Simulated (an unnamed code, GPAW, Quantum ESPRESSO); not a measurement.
# Bands by layer and vacuum level of monolayer H-WTe2, part 8 of 8

How far below the vacuum do the levels of monolayer H-WTe2 lie, and where along the normal do they sit?

unnamed code, Quantum ESPRESSO 7.5 and GPAW 26.7.0; DFT, LDA, plane-wave PAW, default files, scalar-relativistic (the session's first sound run).

So far. Step 4 (Bands by layer): The largest force component on a free atom is 0.124 eV/Å. The relaxation held a dispersion term that this run leaves out, so the two needn't agree; the term doesn't enter the levels.

## Step 12: GPAW with atomic orbitals

This step: DFT, LDA, PAW datasets of GPAW, numerical atomic orbitals (LCAO), scalar-relativistic (GPAW 26.7.0).

An atomic-orbital basis pays off in large cells; this run shows what it costs in accuracy.

File run.py:

```python
import json
import numpy as np
from ase import Atoms
from ase.parallel import paropen
from gpaw import GPAW, PW, FermiDirac, Mixer, MixerDif, setup_paths

atoms = Atoms(['Te', 'W', 'Te'],
              cell=[[3.560595, 0.0, 0.0], [-1.780298, 3.083566, 0.0], [0.0, 0.0, 18.586574]],
              scaled_positions=[[0.333333, 0.666667, 0.594593], [0.0, -0.0, 0.5], [0.333333, 0.666667, 0.405407]],
              pbc=(True, True, True))
params = dict(mode='lcao',
              xc='LDA',
              kpts={'size': (12, 12, 1), 'gamma': True},
              occupations=FermiDirac(0.02),
              nbands=-8,
              maxiter=200,
              txt='gs.txt',
              basis='dzp',
              h=0.2,
              mixer=Mixer(0.05, 8, 80))
atoms.calc = calc = GPAW(**params)
atoms.get_potential_energy()
ef = calc.get_fermi_level()
nk, ns = len(calc.get_ibz_k_points()), calc.get_number_of_spins()
out = dict(free=atoms.get_potential_energy(force_consistent=True), ef=ef, nel=calc.get_number_of_electrons(), cell=atoms.cell[:], frac=atoms.get_scaled_positions(wrap=False),
           eig=[[calc.get_eigenvalues(k, s) for k in range(nk)] for s in range(ns)], forces=atoms.get_forces(apply_constraint=False))
out['v'] = calc.get_electrostatic_potential().mean(axis=(0, 1))
out['site_potential'] = calc.get_atomic_electrostatic_potentials()
dos = calc.dos(shift_fermi_level=False)
e = ef + np.arange(-30, 12, 0.05)
out['e'], out['dos'] = e - ef, dos.raw_dos(e, width=0.12)
kpts = [[0.333333, 0.333333, 0.0], [0.316667, 0.316667, 0.0], [0.3, 0.3, 0.0], [0.283333, 0.283333, 0.0], ..., [0.35, 0.3, 0.0]]  # list cut here
bands = calc.fixed_density(kpts=kpts, symmetry='off', txt='bands.txt')
out['band_e'] = [[bands.get_eigenvalues(k, s) for k in range(len(kpts))] for s in range(ns)]
bands.write('bands.gpw', mode='all')
with paropen('out.json', 'w') as f:
    json.dump(out, f, default=lambda a: a.tolist())
```

On the command line:

```console
$ OMP_NUM_THREADS=1 mpirun -n 4 gpaw python run.py > run.log
```

Numbers of over 12 decimals in the logs are rounded to 6 here.

The log of the run:

```text
__  _  _
 | _ |_)|_||  |
 |__||  | ||/\| - 26.7.0

units:  Angstrom and eV
cores:  4
OpenMP: True

Versions:

Paths:

Git-hashes:

OMP_NUM_THREADS: 1

Environment variables:
  GPAW_CPUPY:          False
  GPAW_DEBUG:          False
  GPAW_MPI_BACKEND:    cgpaw
  GPAW_MPI_OPTIONS:    None
  GPAW_NO_C_EXTENSION: False
  GPAW_NO_GPU_MPI:     False
  GPAW_TRACE:          False
  GPAW_USE_GPUS:       False

Input parameters:
  mode=LCAO(),
  basis={'default': 'dzp'},
  h=0.2,
  kpts=MonkhorstPack(size=(12, 12, 1), gamma=True),
  maxiter=200,
  mixer=Pulay(name='pulay', nmaxold=8, beta=0.05, weight=80, sigma=0.015, g_ss=None),
  nbands=-8,
  occupations=Occupations(name='fermi-dirac', width=0.02, fixmagmom=False),
  xc=XC(name='LDA')

         Te

       W
         Te

Atoms  # Å, Bohr magnetons
|   | symbol |         x |        y |         z |    initial magnetic moments |
|---|--------|-----------|----------|-----------|-----------------------------|
| 0 |     Te | -0.000002 | 2.055712 | 11.051447 | ( 0.0000,  0.0000,  0.0000) |
| 1 |      W |  0.000000 | 0.000000 |  9.293287 | ( 0.0000,  0.0000,  0.0000) |
| 2 |     Te | -0.000002 | 2.055712 |  7.535127 | ( 0.0000,  0.0000,  0.0000) |

Unit cell  # Å
| periodic |         x |        y |         z |   lengths |     angles |
|----------|-----------|----------|-----------|-----------|------------|
|      yes |  3.560595 | 0.000000 |  0.000000 |  3.560595 |  90.000000 |
|      yes | -1.780298 | 3.083566 |  0.000000 |  3.560595 |  90.000000 |
|      yes |  0.000000 | 0.000000 | 18.586574 | 18.586574 | 120.000005 |

Number of symmetries: 2
Symmetry operations  # r_c * U_cc + t_c -> r_c
|   | kind |            matrix            |
|---|------|------------------------------|
| 0 |  E   |  1, 0, 0,  0, 1, 0,  0, 0, 1 |
| 1 |  σ   |  1, 0, 0,  0, 1, 0,  0, 0,-1 |

BZ-sampling:
  Number of BZ points: 144
  Number of IBZ points: 74

  Monkhorst-Pack size: [12, 12, 1]
  Monkhorst-Pack shift: [0.041667, 0.041667, 0.0]

K-points  # in reciprocal-cell coordinates
|     |                                coordinates |     weight |
|-----|--------------------------------------------|------------|
|   0 | ( -0.00000000,  -0.00000000,   0.00000000) | 0.00694444 |
|   1 | ( -0.00000000,   0.08333333,   0.00000000) | 0.01388889 |
|   2 | ( -0.00000000,   0.16666667,   0.00000000) | 0.01388889 |
|   3 | ( -0.00000000,   0.25000000,   0.00000000) | 0.01388889 |
|   4 | ( -0.00000000,   0.33333333,   0.00000000) | 0.01388889 |
|   5 | ( -0.00000000,   0.41666667,   0.00000000) | 0.01388889 |
|   6 | ( -0.00000000,   0.50000000,   0.00000000) | 0.00694444 |
|   7 | (  0.08333333,  -0.41666667,   0.00000000) | 0.01388889 |
|   8 | (  0.08333333,  -0.33333333,   0.00000000) | 0.01388889 |
|   9 | (  0.08333333,  -0.25000000,   0.00000000) | 0.01388889 |
| ... |                                            |            |
[...]
basis functions: 55
Spin-components: 1 (collinear spins)
Bands:           21
Projectors:      16
Spin-degeneracy: 2
Datatype:        <class 'complex'>

  Storage: CPU
  Wave functions: 1_367_520 bytes (341_880 per core)

Parallelization:
  kpt:    4
  domain: 1
  band:   1

Density:
  Valence electrons: 26.0
  Components: 1
  Grid points: [16 16 92]
  Charge: 0.0  # |e|

Potential:
  Grid points: [16 16 92]

species:
  Te:
    name:    Tellurium
    Z:       52.0
    valence: 6
    core:    46
    charge:  0.0  # [|e|]
    file:    Te.LDA.gz
    compensation charges:
      type: gauss
      rc: 0.36  # [Å]
      lmax: 2
    cutoffs:
      filter: 2.09  # [Å]
      core: 3.17  # [Å]
    projectors
    | kind |    occ | energy [eV] | rcut [Å] |
    |------|--------|-------------|----------|
    |   5s |  2.000 |     -15.337 |    1.180 |
    |   5p |  4.000 |      -6.113 |    1.196 |
    |    s |        |      11.875 |    1.180 |
    |    p |        |      21.098 |    1.196 |
    |    d |        |       0.000 |    1.238 |

    LCAO basis set for Te:
      Name: dzp
      File: Te.dzp.basis.gz
      Number of radial functions: 5
      Number of spherical harmonics: 13
        l=0, rc=6.2500 Bohr: 5s-sz confined orbital
        l=1, rc=8.0156 Bohr: 5p-sz confined orbital
        l=0, rc=3.5469 Bohr: 5s-dz split-valence wave
        l=1, rc=4.6875 Bohr: 5p-dz split-valence wave
        l=2, rc=8.0156 Bohr: d-type Gaussian polarization
      Number of RI-basis functions 0

  W:
    name:    Tungsten
    Z:       74.0
    valence: 14
    core:    60
    charge:  0.0  # [|e|]
    file:    W.LDA.gz
    compensation charges:
      type: gauss
      rc: 0.40  # [Å]
      lmax: 2
    cutoffs:
      filter: 2.36  # [Å]
      core: 3.02  # [Å]
    projectors
    | kind |    occ | energy [eV] | rcut [Å] |
    |------|--------|-------------|----------|
    |   5s |  2.000 |     -79.053 |    1.344 |
    |   6s |  2.000 |      -5.886 |    1.344 |
    |   5p |  6.000 |     -43.417 |    1.355 |
    |   6p |  0.000 |      -1.469 |    1.355 |
    |   5d |  4.000 |      -4.693 |    1.228 |
    |    d |        |      22.518 |    1.228 |

    LCAO basis set for W:
      Name: dzp
      File: W.dzp.basis.gz
      Number of radial functions: 11
      Number of spherical harmonics: 29
[...]
basis functions: 55
Spin-components: 1 (collinear spins)
Bands:           21
Projectors:      16
Spin-degeneracy: 2
Datatype:        <class 'complex'>

  Storage: CPU
  Wave functions: 1_367_520 bytes (341_880 per core)

Parallelization:
  kpt:    4
  domain: 1
  band:   1

Density:
  Valence electrons: 26.0
  Components: 1
  Grid points: [16 16 92]
  Charge: 0.0  # |e|

Potential:
  Grid points: [16 16 92]

species:
  Te:
    name:    Tellurium
    Z:       52.0
    valence: 6
    core:    46
    charge:  0.0  # [|e|]
    file:    Te.LDA.gz
    compensation charges:
      type: gauss
      rc: 0.36  # [Å]
      lmax: 2
    cutoffs:
      filter: 2.09  # [Å]
      core: 3.17  # [Å]
    projectors
    | kind |    occ | energy [eV] | rcut [Å] |
    |------|--------|-------------|----------|
    |   5s |  2.000 |     -15.337 |    1.180 |
    |   5p |  4.000 |      -6.113 |    1.196 |
    |    s |        |      11.875 |    1.180 |
    |    p |        |      21.098 |    1.196 |
    |    d |        |       0.000 |    1.238 |

    LCAO basis set for Te:
      Name: dzp
      File: Te.dzp.basis.gz
      Number of radial functions: 5
      Number of spherical harmonics: 13
        l=0, rc=6.2500 Bohr: 5s-sz confined orbital
        l=1, rc=8.0156 Bohr: 5p-sz confined orbital
        l=0, rc=3.5469 Bohr: 5s-dz split-valence wave
        l=1, rc=4.6875 Bohr: 5p-dz split-valence wave
        l=2, rc=8.0156 Bohr: d-type Gaussian polarization
      Number of RI-basis functions 0

  W:
    name:    Tungsten
    Z:       74.0
    valence: 14
    core:    60
    charge:  0.0  # [|e|]
    file:    W.LDA.gz
    compensation charges:
      type: gauss
      rc: 0.40  # [Å]
      lmax: 2
    cutoffs:
      filter: 2.36  # [Å]
      core: 3.02  # [Å]
    projectors
    | kind |    occ | energy [eV] | rcut [Å] |
    |------|--------|-------------|----------|
    |   5s |  2.000 |     -79.053 |    1.344 |
    |   6s |  2.000 |      -5.886 |    1.344 |
    |   5p |  6.000 |     -43.417 |    1.355 |
    |   6p |  0.000 |      -1.469 |    1.355 |
    |   5d |  4.000 |      -4.693 |    1.228 |
    |    d |        |      22.518 |    1.228 |

    LCAO basis set for W:
      Name: dzp
      File: W.dzp.basis.gz
      Number of radial functions: 11
      Number of spherical harmonics: 29
        l=0, rc=3.3438 Bohr: 5s-sz confined orbital
        l=0, rc=8.9844 Bohr: 6s-sz confined orbital
        l=1, rc=4.0156 Bohr: 5p-sz confined orbital
        l=1, rc=12.9219 Bohr: 6p-sz confined orbital
        l=2, rc=7.1562 Bohr: 5d-sz confined orbital
        l=0, rc=2.1562 Bohr: 5s-dz split-valence wave
        l=0, rc=5.3906 Bohr: 6s-dz split-valence wave
        l=1, rc=2.5625 Bohr: 5p-dz split-valence wave
        l=1, rc=7.9844 Bohr: 6p-dz split-valence wave
        l=2, rc=4.1719 Bohr: 5d-dz split-valence wave
        l=1, rc=8.9844 Bohr: p-type Gaussian polarization
      Number of RI-basis functions 0

Reference energy: -807791.098500  # eV

eigensolver:
  <gpaw.new.lcao.eigensolver.LCAOEigensolver object at 0x11365ce8a180>
density mixing:
  Pulay-Mixer
  Linear mixing parameters: 0.05
  Old densities: 8
  Fourier metric: weight=80, sigma=0.015

occupation numbers:
  Fermi-Dirac:
    width: 0.0200  # eV

FastPoissonSolver using
    Stencil: 8*3+1=25 point O(h^6) finite-difference Laplacian
    FFT axes: [np.int64(0), np.int64(1), np.int64(2)]
    FST axes: []

xc functional:
  name: None
interpolation: tri-quintic # 5. degree polynomial

convergence criteria:
- Maximum [total energy] change in last 3 cyles: 0.0005 eV / valence electron
- Maximum integral of absolute [dens]ity change: 0.0001 electrons / valence electron
- Maximum integral of absolute [eigenst]ate change: 4e-08 eV^2 / valence electron
maximum number of iterations: 200

SCF iterations
|iter     |      energy | eigst |  dens |
|---------|-------------|-------|-------|
|iter:   1|  -19.758218 |      c|       |
|iter:   2|  -19.681321 |      c| -1.25 |
|iter:   3|  -19.591417 |      c| -1.30 |
|iter:   4|  -19.523310 |      c| -1.41 |
|iter:   5|  -19.524042 |      c| -1.94 |
|iter:   6|  -19.520043c|      c| -2.29 |
|iter:   7|  -19.520745c|      c| -2.58 |
|iter:   8|  -19.519526c|      c| -2.56 |
|iter:   9|  -19.519518c|      c| -3.49 |
|iter:  10|  -19.519516c|      c| -3.79 |
|iter:  11|  -19.519516c|      c| -4.27c|

Converged in 11 steps
Energy contributions relative to reference atoms: (reference = -807791.098500)

Energy contributions:
  Kinetic:          37.925900
  Coulomb:         -35.815369
  Zero:              0.119653
  External:          0.000000
  Xc:              -21.749700
  Entropy:          -0.000000
  Spinorbit:         0.000000
  ----------------------------
  Free energy:     -19.519516
  Extrapolated:    -19.519516

dipole moment: (-12.469347, -8.058218, -0.000000)  # |e|*Ang

Fermi level: 0.341
Eigenvalues  # (at kpt = [-0.000, -0.000, 0.000])
| band index |      eig [eV] | occ [0-2] |
|------------|---------------|-----------|
|          0 |       -73.735 |     2.000 |
|        ... |               |           |
|          5 |       -12.051 |     2.000 |
|          6 |        -5.749 |     2.000 |
|          7 |        -2.231 |     2.000 |
|          8 |        -2.231 |     2.000 |
|          9 |        -1.911 |     2.000 |
|         10 |        -1.217 |     2.000 |
|         11 |        -1.216 |     2.000 |
|         12 |        -0.454 |     2.000 |
|         13 |         2.974 |     0.000 |
|         14 |         2.975 |     0.000 |
|         15 |         3.274 |     0.000 |
|         16 |         3.274 |     0.000 |
|         17 |         5.179 |     0.000 |
|         18 |         7.478 |     0.000 |
|         19 |         9.165 |     0.000 |
|         20 |         9.433 |     0.000 |

Gap: 0.942 eV
Transition (v -> c):
  (s=0, k=52, n=12, [0.33, 0.33, 0.00]) -> (s=0, k=52, n=13, [0.33, 0.33, 0.00])
No difference between direct/indirect transitions

Forces  # eV/Ang
|        x |        y |        z |
|----------|----------|----------|
| -0.00005 |  0.00003 |  0.46975 |  # Te   0
|  0.00010 | -0.00006 |  0.00000 |  # W    1
| -0.00005 |  0.00003 | -0.46975 |  # Te   2

```

Numbers from this step:

* free energy: -19.52 eV
* Fermi energy: 0.3413 eV
* gap on the k-mesh: 0.9416 eV
* ionisation potential, upper face: 4.942 eV
* upper vacuum level less the lowest empty level (Kohn–Sham affinity): 4.000 eV
* ionisation potential, lower face: 4.942 eV

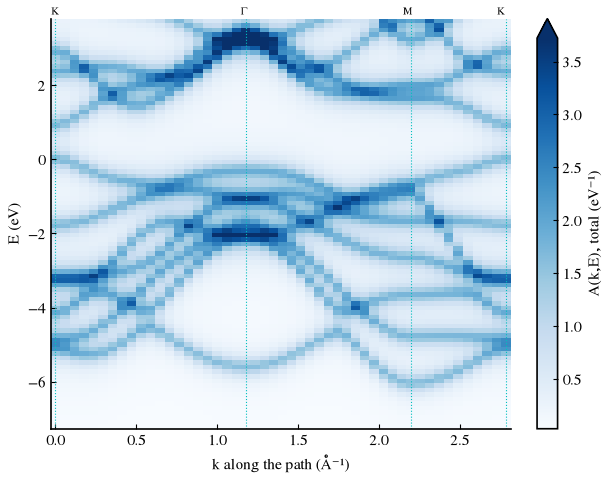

A(k,E), total over k along the path and E. Zero: valence-band maximum.

Peaks of A(k,E) at the labelled points: for each region the eleven nearest the zero at most, each over 6 % of that point's highest, and the highest may be left out; weight and spread sum the levels within three half widths or 0.3 eV, so near peaks share levels. Peaks of the spectral function, the first 40 of 68 rows:

```tsv
point	weight on	E (eV)	A (1/eV)	weight near the peak	rms spread of levels (eV)
K	total	-4.93	2.479	2	0.122
K	total	-4.15	1.934	1	0
K	total	-3.23	3.192	2	0.044
K	total	-1.77	1.714	1	0
K	total	-0.01	1.725	1	0
K	total	0.93	1.739	1	0
K	total	2.37	1.86	2	0.277
K	total	2.91	1.858	2	0.277
K	top	-5.05	0.679	0.547	0.122
K	top	-4.13	0.549	0.282	0
K	top	-3.21	1.056	0.667	0.044
K	top	-1.77	0.494	0.291	0
K	top	-0.01	0.196	0.111	0
K	top	0.93	0.073	0.029	0
K	top	2.37	0.483	0.398	0.251
K	top	2.89	0.252	0.398	0.251
K	middle	-4.89	0.323	0.232	0.118
K	middle	-4.13	0.337	0.176	0
K	middle	-3.27	0.572	0.342	0.021
K	middle	-1.77	0.321	0.179	0
K	middle	-0.01	1.109	0.658	0
K	middle	0.93	1.182	0.7	0
K	middle	2.37	0.574	0.852	0.257
K	middle	2.91	1.011	0.852	0.257
Γ	total	-5.61	1.615	1	0
Γ	total	-2.07	3.801	3	0.151
Γ	total	-1.07	3.545	2	0
Γ	total	-0.31	1.892	1	0
Γ	total	3.17	4.278	4	0.15
Γ	total	3.39	4.281	4	0.15
Γ	top	-5.61	0.404	0.251	0
Γ	top	-1.77	0.656	0.527	0.156
Γ	top	-1.07	0.563	0.305	0
Γ	top	-0.31	0.363	0.195	0
Γ	top	3.17	1.454	1.374	0.15
Γ	top	3.39	1.478	1.374	0.15
Γ	middle	-5.61	0.624	0.387	0
Γ	middle	-2.09	1.892	1.217	0.076
Γ	middle	-1.07	1.055	0.598	0
Γ	middle	-0.31	0.451	0.226	0
```

From the valence-band maximum. Table of planar mean, electrostatic potential by z:

```tsv
z (Å)	planar mean, electrostatic potential (eV)
0	4.94
1	4.94
2	4.94
3	4.94
4	4.94
5	4.93
6	4.19
7	-7.64
8	-10.9
9	-14.1
10	-5.99
11	-20.0
12	0.578
13	4.76
14	4.94
15	4.94
16	4.94
17	4.94
18	4.94
```

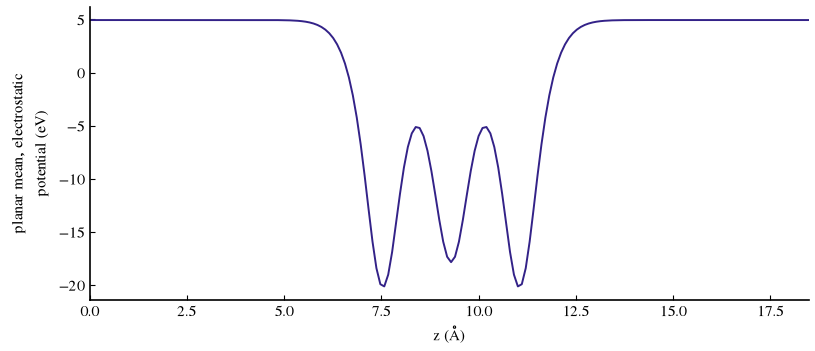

Planar mean, electrostatic potential against z.

The DOS has structure finer than the step of the table below, so its rows give means over 1 eV, whole bins alone (the curve runs from -14.5 to 6.74 eV). Peaks (eV: height): -3.7: 3.92, -1.6: 6.59, -0.7: 3.41, 1.6: 4.58, 1.9: 5.66, 2.4: 4.31, 4.0: 4.37.

Table of DOS by E, zero at the valence-band maximum; means over each step:

```tsv
E (eV)	DOS (states/eV/cell)
-13	0.411
-12	1.09
-11	2.42
-10	0.0769
-9	0
-8	0
-7	0
-6	0.515
-5	2.14
-4	2.30
-3	2.41
-2	2.87
-1	2.98
0	0.782
1	0.423
2	3.73
3	1.88
4	2.34
5	0.742
6	0.840
```

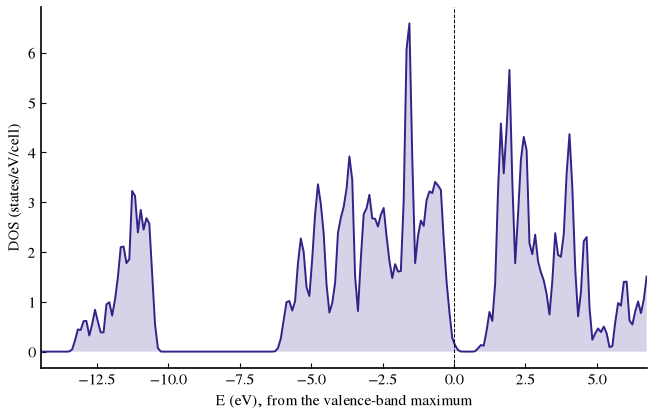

DOS against E.

Levels are drawn here with a half width of 0.2 eV, so heights of A(k,E) don't compare between steps with other widths.

## Step 13: Cross-check between programs

Each program ran the same cell and functional with its own potentials and basis. Levels are from each run's zero of energy. The LCAO run uses a double-zeta polarised basis, which isn't converged: its levels can miss those of plane waves by tenths of an eV or more, filled ones included.

```tsv
quantity	unnamed code	QE	GPAW	GPAW LCAO
ionisation potential, upper face (eV)	5.08	5.04	5.10	4.94
level at K (eV)	-1.71	-1.75	-1.69	-1.76
level at K (eV)	0.00	0.00	0.00	0.00
level at K (eV)	0.95	0.94	0.95	0.94
level at K (eV)	2.30	2.21	2.31	2.36
level at Γ (eV)	-1.99	-2.03	-2.00	-2.08
level at Γ (eV)	-1.73	-1.78	-1.72	-1.76
level at Γ (eV)	-1.00	-1.04	-1.01	-1.07
level at Γ (eV)	-0.33	-0.34	-0.32	-0.30
level at M (eV)	-1.60	-1.64	-1.58	-1.65
level at M (eV)	-0.89	-0.93	-0.89	-0.90
level at M (eV)	-0.60	-0.65	-0.61	-0.69
level at M (eV)	1.67	1.68	1.67	1.65
```

## Step 14: Results

| Property | Result |
| --- | --- |
| ionisation potential | 5.08 eV |
| electron affinity (Kohn–Sham) | 4.13 eV |

What this shows: The valence top of monolayer H-WTe2 lies 5.08 eV below the vacuum and the lowest empty level 4.13 eV without spin–orbit coupling (4.78 and 4.14 eV with it). The gap on the path is direct at K; with spin–orbit coupling it is direct at K, 0.64 eV. At 21.2 eV the valence spectrum has its highest listed peaks within 10.8 eV at 0.5 eV (W 5d), 1.5 eV (W 5d), 2.5 eV (W 5d), 2.8 eV (W 5d) and 3.6 eV (Te 5p). At 1486.7 eV the valence spectrum has its highest listed peaks within 13 eV at 0.5 eV (W 5d), 1.5 eV (W 5d), 2.6 eV (W 5d), 2.8 eV (W 5d) and 3.6 eV (mixed, Te 5p leading). The shell named is the one with most of the intensity, cross sections included, not always the one with most states there. In the main run, from 1486.7 eV towards hard X-rays the Te 5s share grows by 11 points, as its cross section falls more slowly with photon energy than those of the shells it gains on. With spin-orbit coupling on, the ionisation potential moves from 5.08 to 4.78 eV. With PBEsol, the ionisation potential moves from 5.08 to 4.88 eV. The plane-wave programs agree on the ionisation potential, upper face to 0.06 eV. Over the 12 levels in this table, those of QE differ from the unnamed code's by 0.035 eV on average and 0.091 eV at most, matching each to the nearest level within 0.3 eV. Over the 12 levels in this table, those of GPAW differ from the unnamed code's by 0.008 eV on average and 0.021 eV at most, matching each to the nearest level within 0.3 eV. Over the 12 levels in this table, those of GPAW LCAO differ from the unnamed code's by 0.042 eV on average and 0.095 eV at most, matching each to the nearest level within 0.3 eV. The structure comes from a computed Materials Project entry, not from a measurement. This polytype is metastable: WTe2 sheets take the distorted T′ form. The in-plane lattice is the parent's, not this functional's own, and band edges are sensitive to such strain. The affinity uses the Kohn–Sham gap, which is too small, so the true affinity is lower and the true ionisation potential usually higher.

[Logs are printed without paths, hosts, clocks, repeated set-up lines and the standing remarks that a program may print on its own settings, such as how far it seeks lower states.]

[Hosts, paths, dates, database ids (printed as entryN), source tags and the programs' standing remarks are cut or masked in the printed files.]

[Maps of the electrostatic potential energy from the unnamed code leave out the sawtooth potential of an applied field or a dipole correction, so their vacuum need not be flat; work functions include it.]
